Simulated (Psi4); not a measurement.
# M06-2X/6-31G(d) (spherical functions) run of CCl3F (trichlorofluoromethane)

Aim: the energy change on altering one bond length of CCl3F (trichlorofluoromethane) at M06-2X/6-31G* (spherical functions), from 2 runs. 

The results are computed with Psi4 1.11.

**Experimental background.**

From NIST CCCBDB, for the gas: dipole moment 0.45 D.

The results are compared with them further down.

### Step 1. The system as given

CCl3F has 5 atoms, charge 0, and is taken as a singlet. As SMILES, `FC(Cl)(Cl)Cl`. The coordinates come from a PBE0-D4/def2-TZVP relaxation.

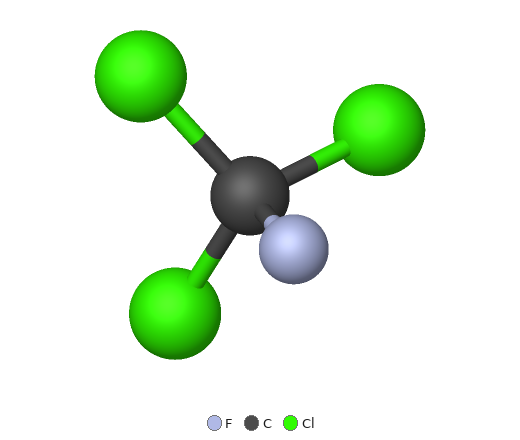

The structure, seen from a chosen angle (fluorine light blue, carbon dark grey, chlorine green).

### Step 2. Energy and gradient at M06-2X/6-31G(d) (spherical functions)

ccl3f.inp

```
memory 2200 MB

molecule system {
  0 1
  F
  C 1 R2
  Cl 2 R3 1 A3
  Cl 2 R4 1 A4 3 D4
  Cl 2 R5 1 A5 4 D5

  R2 = 1.332749
  R3 = 1.759929
  A3 = 108.50915
  R4 = 1.759933
  A4 = 108.50818
  D4 = -120.00052
  R5 = 1.759927
  A5 = 108.50825
  D5 = -119.99894
  units angstrom
  symmetry c1
}

set {
  basis                6-31G*
  puream               true
  e_convergence        1e-09
  d_convergence        1e-08
  scf_type             pk
  dft_radial_points    99
  dft_spherical_points 590
}

E, wfn = gradient('m06-2x', return_wfn=True)
oeprop(wfn, 'MULLIKEN_CHARGES', 'QUADRUPOLE', 'WIBERG_LOWDIN_INDICES')
print_variables()
```

Command:

```sh
$ psi4 -n 1 ccl3f.inp ccl3f.out
```

ccl3f.out:

```text
[...]
  Running in c1 symmetry.
[...]
  Nuclear repulsion =  368.460924782533311
[...]
  Multiplicity = 1
[...]
  Nalpha       = 33
  Nbeta        = 33
[...]
    Number of basis functions: 82
[...]
   @RKS iter   1: -1518.26726295049320    1.34316e-01   5.19281e-03 DIIS/ADIIS
[...]
   @RKS iter  11: -1518.35343423818063   -4.54747e-13   3.11073e-09 DIIS
[...]
    Orbital Energies [Eh]
    ---------------------
    Doubly Occupied:
       1A   -102.681277     2A   -102.681273     3A   -102.681246
       4A    -25.311226     5A    -10.814367     6A     -9.846885
       7A     -9.846881     8A     -9.846824     9A     -7.568996
      10A     -7.568982    11A     -7.568978    12A     -7.561382
      13A     -7.561378    14A     -7.561371    15A     -7.561307
      16A     -7.561302    17A     -7.561299    18A     -1.430699
      19A     -1.059400    20A     -0.961298    21A     -0.961297
      22A     -0.760364    23A     -0.638205    24A     -0.636126
      25A     -0.636125    26A     -0.508278    27A     -0.508278
      28A     -0.443947    29A     -0.430293    30A     -0.430291
      31A     -0.400416    32A     -0.400415    33A     -0.385641
[...]
  @RKS Final Energy: -1518.35343423818063
   => Energetics <=
    Nuclear Repulsion Energy =            368.4609247825333114
    One-Electron Energy =               -2830.1622945813041952
    Two-Electron Energy =                 991.0646646748710964
    DFT Exchange-Correlation Energy =     -47.7167291142806960
    Empirical Dispersion Energy =           0.0000000000000000
    VV10 Nonlocal Energy =                  0.0000000000000000
    Total Energy =                      -1518.3534342381806255
[...]
  -Total Gradient:
     Atom            X                  Y                   Z
    ------   -----------------  -----------------  -----------------
       1        0.000005182576    -0.000019482485     0.000532307282
       2       -0.000004393068    -0.000006438985     0.000402501249
       3        0.000004552602     0.005446850334    -0.000314179404
       4        0.004729830893    -0.002731652387    -0.000325986466
       5       -0.004742789541    -0.002728052302    -0.000319535179
[...]
 Multipole Moments:
 ------------------------------------------------------------------------------------
     Multipole            Electronic (a.u.)      Nuclear  (a.u.)        Total (a.u.)
 ------------------------------------------------------------------------------------
 L = 1.  Multiply by 2.5417464519 to convert [e a0] to [Debye]
 Dipole X            :          0.0000184           -0.0000002            0.0000182
 Dipole Y            :         -0.0000320            0.0000012           -0.0000308
 Dipole Z            :         -0.5151280            0.6267104            0.1115824
 Magnitude           :                                                    0.1115824
 L = 2.  Multiply by 1.3450342976 to convert [e a0^2] to [Debye ang]
 Quadrupole XX       :       -288.5854646          253.6270399          -34.9584247
 Quadrupole XY       :          0.0004895           -0.0005296           -0.0000401
[...]
  Mulliken Charges: (a.u.)
   Center  Symbol    Alpha    Beta     Spin     Total
       1     F     4.62583  4.62583  0.00000 -0.25166
       2     C     2.98421  2.98421  0.00000  0.03157
       3    CL     8.46331  8.46331  0.00000  0.07337
       4    CL     8.46332  8.46332  0.00000  0.07336
       5    CL     8.46332  8.46332  0.00000  0.07336
   Total alpha = 33.00000, Total beta = 33.00000, Total charge =  0.00000
  Wiberg Bond Indices using Orthogonal Lowdin Orbitals:
[...]
```

Wall time 56 s (1 thread of Intel Xeon at 2.50GHz (Skylake/Cascade Lake), shared host); peak memory 0.94 GiB.

### Step 3. The distorted shape, same level

input.json

```json
{
  "schema_name": "qcschema_input",
  "schema_version": 1,
  "molecule": {
    "schema_name": "qcschema_molecule",
    "schema_version": 2,
    "symbols": ["F", "C", "Cl", "Cl", "Cl"],
    "geometry": [1.96907006, -1.77224374, 1.46265558, 0.08441407, -0.07598589, 0.06272001, -2.61634472, 0.29783973, 1.967186, -0.71803924, -1.53914413, -2.81410456, 1.52674753, 2.86824521, -0.49584524],
    "molecular_charge": 0,
    "molecular_multiplicity": 1,
    "fix_symmetry": "c1",
    "fix_com": true,
    "fix_orientation": true
  },
  "driver": "gradient",
  "model": {
    "method": "m06-2x",
    "basis": "6-31G*"
  },
  "keywords": {
    "puream": true,
    "e_convergence": 1e-09,
    "d_convergence": 1e-08,
    "scf_type": "pk",
    "dft_radial_points": 99,
    "dft_spherical_points": 590
  }
}
```

Command:

```sh
$ psi4 --qcschema input.json -n 1 --memory 2200MB
```

stdout, shortened:

```text
[...]
  Running in c1 symmetry.
[...]
  Nuclear repulsion =  360.150250407081330
[...]
  Multiplicity = 1
[...]
  Nalpha       = 33
  Nbeta        = 33
[...]
    Number of basis functions: 82
[...]
   @RKS iter   1: -1518.22961186431394   -1.08400e-01   5.69637e-03 ADIIS/DIIS
[...]
   @RKS iter  11: -1518.33229225745299   -6.82121e-13   2.79361e-09 DIIS
[...]
  @RKS Final Energy: -1518.33229225745299
   => Energetics <=
    Nuclear Repulsion Energy =            360.1502504070813302
    One-Electron Energy =               -2813.7403010523744342
    Two-Electron Energy =                 982.9339136456002279
    DFT Exchange-Correlation Energy =     -47.6761552577602430
    Empirical Dispersion Energy =           0.0000000000000000
    VV10 Nonlocal Energy =                  0.0000000000000000
    Total Energy =                      -1518.3322922574532186
[...]
 Multipole Moments:
 ------------------------------------------------------------------------------------
     Multipole            Electronic (a.u.)      Nuclear  (a.u.)        Total (a.u.)
 ------------------------------------------------------------------------------------
 L = 1.  Multiply by 2.5417464519 to convert [e a0] to [Debye]
 Dipole X            :         12.1971243          -12.5017044           -0.3045800
 Dipole Y            :        -10.9777414           11.2518848            0.2741434
 Dipole Z            :          9.0605628           -9.2867643           -0.2262015
 Magnitude           :                                                    0.4680713
[...]
  -Total Gradient:
     Atom            X                  Y                   Z
    ------   -----------------  -----------------  -----------------
       1        0.060048217704    -0.054059542919     0.044622035007
       2       -0.041104245778     0.036988642486    -0.030524529701
       3       -0.008589344277     0.005419341879    -0.001967669213
       4       -0.006435566976     0.003329239166    -0.007344515562
       5       -0.003926190771     0.008289463665    -0.004755255889
[...]
```

The result, in JSON:

```text
{
 "driver": "gradient",
 "model": {
  "method": "m06-2x",
  "basis": "6-31G*"
 },
 "success": true,
 "return_result": [0.06004821770387561, -0.054059542918777896, 0.044622035006915715, -0.04110424577815354, 0.03698864248645166, -0.03052452970087971, -0.008589344276948421, 0.005419341879128998, -0.0019676692131052956, -0.006435566975996218, 0.003329239166216774, -0.00734451556232199, -0.003926190770819682, 0.008289463664787208, -0.004755255889340903],
 "properties": {
  "calcinfo_nbasis": 82,
  "calcinfo_nmo": 82,
  "calcinfo_nalpha": 33,
  "calcinfo_nbeta": 33,
  "calcinfo_natom": 5,
  "nuclear_repulsion_energy": 360.15025040708133,
  "return_energy": -1518.332292257453,
  "return_gradient": [0.06004821770387561, -0.054059542918777896, 0.044622035006915715, -0.04110424577815354, 0.03698864248645166, -0.03052452970087971, -0.008589344276948421, 0.005419341879128998, -0.0019676692131052956, -0.006435566975996218, 0.003329239166216774, -0.00734451556232199, -0.003926190770819682, 0.008289463664787208, -0.004755255889340903],
  "scf_one_electron_energy": -2813.7403010523744,
  "scf_two_electron_energy": 982.9339136456002,
  "scf_xc_energy": -47.67615525776024,
  "scf_dipole_moment": [-0.30458001282925906, 0.2741433785600549, -0.22620150850735143],
  "scf_total_energy": -1518.332292257453,
  "scf_total_gradient": [0.06004821770387561, -0.054059542918777896, 0.044622035006915715, -0.04110424577815354, 0.03698864248645166, -0.03052452970087971, -0.008589344276948421, 0.005419341879128998, -0.0019676692131052956, -0.006435566975996218, 0.003329239166216774, -0.00734451556232199, -0.003926190770819682, 0.008289463664787208, -0.004755255889340903],
  "scf_iterations": 11
 }
}
```

It took 53 s on 1 thread of Intel Xeon at 2.50GHz (Skylake/Cascade Lake), shared host; peak memory 0.94 GiB.

### Step 4. Outcome

Level: M06-2X/6-31G* (spherical functions).

| quantity | value |
| --- | --- |
| first shape: total energy | -1518.35343 Eh |
| first shape: dipole moment | 0.28 D |
| first shape: HOMO energy | -10.49 eV |
| first shape: LUMO energy | -0.15 eV |
| first shape: HOMO–LUMO gap | 10.35 eV |
| first shape: largest force on an atom | 0.282 eV/Å |
| distorted shape: total energy | -1518.33229 Eh |
| distorted shape: dipole moment | 1.19 D |
| distorted shape: HOMO energy | -10.67 eV |
| distorted shape: LUMO energy | -0.37 eV |
| distorted shape: HOMO–LUMO gap | 10.30 eV |
| distorted shape: largest force on an atom | 4.746 eV/Å |
| energy change with the F1–C2 bond stretched from 1.333 to 1.533 Å | 0.575 eV |

What this shows: With the F1–C2 bond stretched from 1.333 to 1.533 Å the energy rises by 0.58 eV (13.3 kcal/mol). The first shape isn't relaxed at this level, so the change isn't measured from a minimum. The largest force (first shape) is 0.28 eV/Å: the shape isn't a stationary point for this species at this level. Experiment gives 0.45 D for the dipole moment (NIST CCCBDB), so the computed value is 0.17 D (37 %) too low.
